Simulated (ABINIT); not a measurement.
# Band structure of SiC

Moissanite 3C (SiC) (space group F4̄3m, No. 216), a = 4.358 Å. The bands below were computed with PBE in ABINIT (a plane-wave cutoff of 1007 eV). Dots are the computed points. Zero is the top of the valence band.

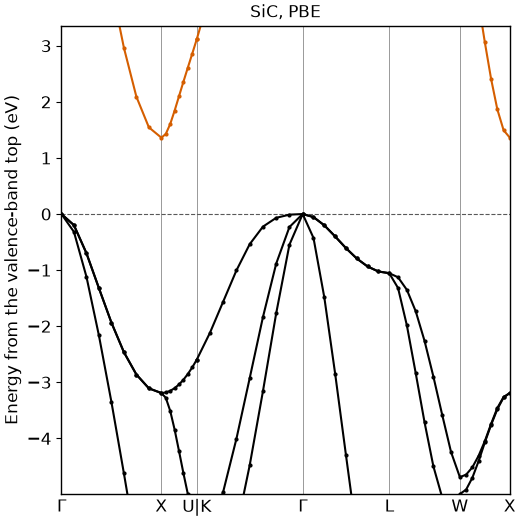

On the lines shown, the highest filled state is at Γ, the lowest empty one at X. That makes an indirect gap of 1.36 eV. Vertical transitions start at 4.55 eV, at X. Gaps from PBE tend to fall short of measured ones, often by a third or more.

| point | highest filled (eV) | lowest empty (eV) | difference (eV) |
| --- | --- | --- | --- |
| Γ | 0.00 | 6.22 | 6.22 |
| X | −3.19 | 1.36 | 4.55 |
| U | −2.60 | 3.11 | 5.71 |
| K | −2.60 | 3.11 | 5.71 |
| L | −1.05 | 5.43 | 6.49 |
| W | −4.69 | 5.21 | 9.91 |

Some of these levels lie outside the frame of the plot.

Measured cost of this study's runs, whether or not they are used above (ABINIT, PBE, SiC, 2 atoms, cutoff 37 Ha), all on 4 MPI ranks of Intel Xeon Platinum 8375C at 2.90GHz (Ice Lake), shared host:

| run | k-mesh | wall time |
| --- | --- | --- |
| SCF | 8×8×8 | 4.6 s |
| bands | – | 4 s |

Each time is that of one step. Some steps read the files of earlier runs, which need not all be listed here.
